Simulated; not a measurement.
# CH₄OSi: a spread of methods and bases, part 2 of 2

Gaussian basis; the settings change from run to run. The steps go on from the part before.

## 6. wB97X-V/pcseg-2

in.yaml reads:

```yaml
crystal:
  periodic: [false, false, false]
  atoms:
    - {symbol: O, position_ang: [-1.778980, -0.923995, -0.293403]}
    - {symbol: C, position_ang: [-0.613426, -0.965497, 0.006322]}
    - {symbol: Si, position_ang: [0.461347, 0.639247, -0.007798]}
    - {symbol: H, position_ang: [-0.154996, -1.941551, 0.294015]}
    - {symbol: H, position_ang: [0.433645, 1.194068, -1.383564]}
    - {symbol: H, position_ang: [-0.144525, 1.601628, 0.945178]}
    - {symbol: H, position_ang: [1.858135, 0.328100, 0.393651]}
basis:
  gaussian: {orbitals: pcseg-2}
hamiltonian: {xc: {name: wB97X-V}}
```

Run with:

```console
> dft run in.yaml --threads 2 --pin off --events-out ev --progress --plain --max-ram 4352MiB
```

Log:

```text
Functional definition: wB97X-V
  name "wB97X-V"
  cite "Mardirossian & Head-Gordon, Phys. Chem. Chem. Phys. 16, 9904 (2014) doi:10.1039/C3CP54374A"
  cite "Becke, J. Chem. Phys. 107, 8554 (1997) doi:10.1063/1.475007"
  cite "Vydrov & Van Voorhis, J. Chem. Phys. 133, 244103 (2010) doi:10.1063/1.3521275"
  parameter omega = 0.3/bohr
  parameter cx = 0.167
  parameter cx1 = 0.603
  parameter cx2 = 1.194
  parameter css0 = 0.556
  parameter css1 = -0.257
  parameter cos0 = 1.219
  parameter cos1 = -1.850
  parameter b = 6.0
  parameter c = 0.01
  exchange = spin_sum(e_x_unif_sr(omega)*poly(b97_u_x, 1 - cx, cx1, cx2)) + cx*exact_x_sr(omega) + exact_x_lr(omega)
  correlation = spin_sum(e_c_pw_same_spin*poly(b97_u_same, css0, css1))
      + integral(e_c_pw_opposite_spin*poly(b97_u_opposite, cos0, cos1)) + vv10(b, c)
780 factors; their error is unknown
198 factors; integrals over basis functions are off by at most 1.1e-5 eV
mean field evaluation 1: about -11022.1943 eV, gradient 3.9e1 eV
mean field evaluation 2: about -11020.4015 eV, gradient 5.3e1 eV
mean field evaluation 4: about -11025.0458 eV, gradient 1.8e0 eV
mean field evaluation 8: about -11025.0581 eV, gradient 7.0e-2 eV
mean field evaluation 16: about -11025.0670 eV, gradient 2.0e-5 eV
mean field -11025.06703442 eV, -405.1637404560 hartree, gradient 2.0e-5 eV, S^2 0.000000; 0 other end points of the search recorded, 0 dependent functions left out
reference -11025.06703205 eV, -405.1637403690 hartree; 16, 16 occupied and 134, 134 virtual orbitals, 780 factors
Total energy: -11025.06703205 eV, -405.1637403690 hartree
```

Run time: 3.7 s. Hardware: 2 threads of AMD EPYC 7B13, shared host; peak memory 0.31 GiB.

## 7. B97M-V/def2-TZVPP

This run has charge -1, multiplicity 2.

Edit in.yaml of step 6 so:

```diff
@@ -11,3 +11,6 @@
 basis:
-  gaussian: {orbitals: pcseg-2}
-hamiltonian: {xc: {name: wB97X-V}}
+  gaussian: {orbitals: def2-TZVPP}
+total_charge: -1
+magnetization: {spin_polarized: true, initial_magnetization: 1}
+hamiltonian: {xc: {name: B97M-V}}
+output: {forces: true}
```

Same command.

Log:

```text
Functional definition: B97M-V
  name "B97M-V"
  cite "Mardirossian & Head-Gordon, J. Chem. Phys. 142, 074111 (2015) doi:10.1063/1.4907719"
  cite "Becke, J. Chem. Phys. 107, 8554 (1997) doi:10.1063/1.475007"
  cite "Vydrov & Van Voorhis, J. Chem. Phys. 133, 244103 (2010) doi:10.1063/1.3521275"
  # Of w^i u^j: cxij and so on, Table III.
  parameter cx00 = 1.000
  parameter cx01 = 1.308
  parameter cx02 = 1.901
  parameter cx10 = 0.416
  parameter cx11 = 3.070
  parameter css00 = 1.000
  parameter css02 = -1.855
  parameter css10 = -5.668
  parameter css32 = -20.497
  parameter css42 = -20.364
  parameter cos00 = 1.000
  parameter cos01 = 1.573
  parameter cos03 = -6.298
  parameter cos10 = 2.535
  parameter cos32 = -6.427
  parameter b = 6.0
  parameter c = 0.01
  gx(w, u) = cx00 + cx01*u + cx02*u^2 + (cx10 + cx11*u)*w
  gss(w, u) = css00 + css02*u^2 + css10*w + (css32*w^3 + css42*w^4)*u^2
  gos(w, u) = cos00 + cos01*u + cos03*u^3 + cos10*w + cos32*w^3*u^2
  exchange = spin_sum(e_x_unif_s*gx(b97_w, b97_u_x))
  correlation = spin_sum(e_c_pw_mod_same_spin*gss(b97_w, b97_u_same))
      + integral(e_c_pw_mod_opposite_spin*gos(b97_w_opposite, b97_u_opposite)) + vv10(b, c)
855 factors; their error is unknown
mean field evaluation 1: about -11023.0826 eV, gradient 1.5e1 eV
mean field evaluation 2: about -11020.9148 eV, gradient 2.4e1 eV
mean field evaluation 4: about -11024.2931 eV, gradient 3.2e0 eV
mean field evaluation 8: about -11024.3372 eV, gradient 4.5e-2 eV
mean field evaluation 16: about -11024.3160 eV, gradient 8.6e-5 eV
mean field -11024.31602562 eV, -405.1361413917 hartree, gradient 8.6e-5 eV, S^2 0.753258; 1 other end points of the search recorded, 0 dependent functions left out
the calculation of the forces begins
reference -11024.31608270 eV, -405.1361434893 hartree; 17, 16 occupied and 143, 144 virtual orbitals, 855 factors
Total energy: -11024.31608270 eV, -405.1361434893 hartree
Atom 0 at    -1.778980    -0.923995    -0.293403 Å, force    -4.727924     0.259704    -1.230066 eV/Å
Atom 1 at    -0.613426    -0.965497     0.006322 Å, force     4.958289     0.695570     1.116749 eV/Å
Atom 2 at     0.461347     0.639247    -0.007798 Å, force    -1.179809    -2.864384     0.209687 eV/Å
Atom 3 at    -0.154996    -1.941551     0.294015 Å, force     0.391780     0.039827     0.090799 eV/Å
Atom 4 at     0.433645     1.194068    -1.383564 Å, force     0.123636     0.795154    -0.270610 eV/Å
Atom 5 at    -0.144525     1.601628     0.945178 Å, force     0.051319     0.850095     0.026245 eV/Å
Atom 6 at     1.858135     0.328100     0.393651 Å, force     0.382709     0.224034     0.057197 eV/Å
Dipole moment:     0.319885     0.193350     0.046110 e Å
```

It took 9 s on 2 threads of AMD EPYC 7B13, shared host; peak memory 0.31 GiB.

Largest force 5.130 eV/Å, ⟨S²⟩ 0.753.

## 8. CAM-B3LYP/def2-TZVPD

This run has multiplicity 3, density fitting with cc-pVTZ-jkfit, high accuracy.

Edit in.yaml of step 7 so:

```diff
@@ -11,6 +11,5 @@
 basis:
-  gaussian: {orbitals: def2-TZVPP}
-total_charge: -1
-magnetization: {spin_polarized: true, initial_magnetization: 1}
-hamiltonian: {xc: {name: B97M-V}}
-output: {forces: true}
+  gaussian: {orbitals: def2-TZVPD, fitting: {mean_field: cc-pVTZ-jkfit}}
+magnetization: {spin_polarized: true, initial_magnetization: 2}
+hamiltonian: {xc: {name: CAM-B3LYP}}
+accuracy: high
```

Launched as before.

Log:

```text
Functional definition: CAM-B3LYP
  name "CAM-B3LYP"
  cite "Yanai, Tew & Handy, Chem. Phys. Lett. 393, 51 (2004) doi:10.1016/j.cplett.2004.06.011"
  cite "Iikura, Tsuneda, Yanai & Hirao, J. Chem. Phys. 115, 3540 (2001) doi:10.1063/1.1383587"
  cite "Becke, Phys. Rev. A 38, 3098 (1988) doi:10.1103/PhysRevA.38.3098"
  cite "Lee, Yang & Parr, Phys. Rev. B 37, 785 (1988) doi:10.1103/PhysRevB.37.785"
  cite "Vosko, Wilk & Nusair, Can. J. Phys. 58, 1200 (1980) doi:10.1139/p80-159"
  parameter alpha = 0.19
  parameter beta = 0.46
  parameter omega = 0.33/bohr
  parameter ac = 0.81
  # Exact exchange under (alpha + beta erf(omega r))/r, Becke's under what is left of 1/r.
  exchange = (1 - alpha - beta)*b88_x + beta*b88_x_sr(omega) + alpha*exact_x + beta*exact_x_lr(omega)
  correlation = (1 - ac)*vwn5_c + ac*lyp_c
399 factors; integrals over basis functions are off by at most 7.1e-1 eV
399 factors; integrals over basis functions are off by at most 2.8e-3 eV
mean field evaluation 1: about -11020.9071 eV, gradient 2.6e1 eV
mean field evaluation 2: about -11019.2102 eV, gradient 3.5e1 eV
mean field evaluation 4: about -11023.6794 eV, gradient 2.4e0 eV
mean field evaluation 8: about -11023.7139 eV, gradient 8.2e-2 eV
mean field evaluation 16: about -11023.7141 eV, gradient 6.1e-5 eV
mean field -11023.71406927 eV, -405.1140199039 hartree, gradient 7.4e-8 eV, S^2 2.008379; 0 other end points of the search recorded, 0 dependent functions left out
reference -11023.71408992 eV, -405.1140206628 hartree; 17, 15 occupied and 139, 141 virtual orbitals, 399 factors
Total energy: -11023.71408992 eV, -405.1140206628 hartree
```

Run time: 6.5 s. Hardware: 2 threads of AMD EPYC 7B13, shared host; peak memory 0.38 GiB.

⟨S²⟩ 2.008.

## 9. r2SCAN50/aug-cc-pVTZ

This run has multiplicity 3, D4 dispersion.

Edit in.yaml of step 8 so:

```diff
@@ -11,5 +11,4 @@
 basis:
-  gaussian: {orbitals: def2-TZVPD, fitting: {mean_field: cc-pVTZ-jkfit}}
+  gaussian: {orbitals: aug-cc-pVTZ}
 magnetization: {spin_polarized: true, initial_magnetization: 2}
-hamiltonian: {xc: {name: CAM-B3LYP}}
-accuracy: high
+hamiltonian: {xc: {name: r2SCAN50}, dispersion: d4}
```

The command is unchanged.

Log:

```text
Functional definition: r2SCAN50
  name "r2SCAN50"
  cite "Bursch, Neugebauer, Ehlert & Grimme, J. Chem. Phys. 156, 134105 (2022) doi:10.1063/5.0086040"
  cite "Furness, Kaplan, Ning, Perdew & Sun, J. Phys. Chem. Lett. 11, 8208 (2020) doi:10.1021/acs.jpclett.0c02405"
  cite "Furness, Kaplan, Ning, Perdew & Sun, J. Phys. Chem. Lett. 11, 9248 (2020) doi:10.1021/acs.jpclett.0c03077"
  parent r2scan
  parameter a = 0.5
  parameter k0 = 0.174
  parameter k1 = 0.065
  parameter a1 = 4.9479
  exchange = (1 - a)*r2scan_x(k0 = k0, k1 = k1, a1 = a1) + a*exact_x
  correlation = r2scan_c
1095 factors; their error is unknown
mean field evaluation 1: about -11019.0202 eV, gradient 2.2e1 eV
mean field evaluation 2: about -11019.2320 eV, gradient 2.3e1 eV
mean field evaluation 4: about -11021.3060 eV, gradient 2.4e0 eV
mean field evaluation 8: about -11021.3614 eV, gradient 1.4e-1 eV
mean field evaluation 16: about -11021.4600 eV, gradient 4.4e-4 eV
mean field -11021.45996916 eV, -405.0311832526 hartree, gradient 4.1e-5 eV, S^2 2.017906; 0 other end points of the search recorded, 0 dependent functions left out
reference -11021.45998378 eV, -405.0311837901 hartree; 17, 15 occupied and 217, 219 virtual orbitals, 1095 factors
Total energy: -11021.49075715 eV, -405.0323146906 hartree
```

Wall time 11 s (2 threads of AMD EPYC 7B13, shared host); peak memory 0.68 GiB.

⟨S²⟩ 2.018.

## 10. RPA/def2-TZVPD

Set apart from the defaults: a grid of angular degree 11.

Edit in.yaml of step 9 so:

```diff
@@ -11,4 +11,4 @@
 basis:
-  gaussian: {orbitals: aug-cc-pVTZ}
-magnetization: {spin_polarized: true, initial_magnetization: 2}
-hamiltonian: {xc: {name: r2SCAN50}, dispersion: d4}
+  gaussian: {orbitals: def2-TZVPD, final_grid: {core_spheres: 5, valence_spheres: 4, degree: 11}}
+hamiltonian: {xc: {name: PBE}}
+correlation: {method: rpa}
```

Launched as before.

Log:

```text
Functional definition: PBE
  name "PBE"
  cite "Perdew, Burke & Ernzerhof, Phys. Rev. Lett. 77, 3865 (1996) doi:10.1103/PhysRevLett.77.3865"
  parent pbe
  parameter kappa = 0.804
  parameter beta = 0.06672455060314922
  exchange = pbe_x(kappa = kappa, mu = beta*pi^2/3)
  correlation = pbe_c(beta = beta)
1050 factors; integrals over basis functions are off by at most 1.0e-3 eV
mean field evaluation 1: about -11014.9482 eV, gradient 4.8e1 eV
mean field evaluation 2: about -11014.9690 eV, gradient 4.8e1 eV
mean field evaluation 4: about -11017.9256 eV, gradient 2.8e1 eV
mean field evaluation 8: about -11019.5671 eV, gradient 1.7e-1 eV
mean field evaluation 16: about -11019.5677 eV, gradient 1.4e-5 eV
mean field -11019.56770586 eV, -404.9616438592 hartree, gradient 4.4e-6 eV, S^2 0.000000; 0 other end points of the search recorded, 0 dependent functions left out
7 core orbitals not correlated: weight in the atoms' cores, before any rotation towards them, 1.000 or more for the frozen orbitals, at most 0.000 for the correlated occupied ones
reference -10992.69526389 eV, -403.9740998313 hartree; 9, 9 occupied and 140, 140 virtual orbitals, 1050 factors
Total energy: -11015.91396060 eV, -404.8273711974 hartree
```

Wall time 2 s (2 threads of AMD EPYC 7B13, shared host); peak memory 0.29 GiB.

## 11. All runs side by side

```tsv
level	charge	multiplicity	geometry	functions	energy (eV)	time
B3LYP/def2-SVP	1	2	shaken	66	-11027.915	3.1 s
r2SCAN0/cc-pVTZ-DK	1	2	shaken	150	-11032.268	5.5 s
r2SCANh/ANO-RCC-VTZP	0	1	relaxed	150	-11043.166	5.5 s
CAM-B3LYP/6-31G*	0	1	scaled	57	-11017.323	0.45 s
wB97X-V/pcseg-2	0	1	relaxed	150	-11025.067	3.7 s
B97M-V/def2-TZVPP	-1	2	relaxed	160	-11024.316	9 s
CAM-B3LYP/def2-TZVPD	0	3	relaxed	156	-11023.714	6.5 s
r2SCAN50/aug-cc-pVTZ	0	3	relaxed	234	-11021.491	11 s
RPA/def2-TZVPD	0	1	relaxed	156	-11015.914	2 s
```

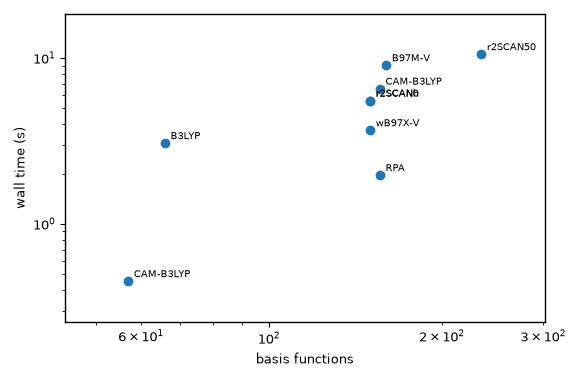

Wall time against the number of basis functions (shared host).

## 12. Results

This closing draws on all 2 parts.

| quantity | value |
| --- | --- |
| runs | 9 |
| quickest | CAM-B3LYP/6-31G*, 0.45 s |
| slowest | r2SCAN50/aug-cc-pVTZ, 11 s |
| spread of total energies, same state and geometry | 27.3 eV |

In words: Run time spans a factor of 23, from CAM-B3LYP/6-31G* to r2SCAN50/aug-cc-pVTZ. The jobs differ in tasks and options as well as level. Total energies at one charge and spin differ by 27 eV between levels, so only differences within one level mean anything. Some of these runs are scalar-relativistic and others not, which shifts the totals of all-electron atoms past neon by eV; core potentials, where a basis has them, take the core out of the total altogether. At the PBE0-D4/def2-TZVP geometry and in the same state, runs without warnings or point charges leave forces up to 0.10 eV/Å (r2SCANh/ANO-RCC-VTZP).
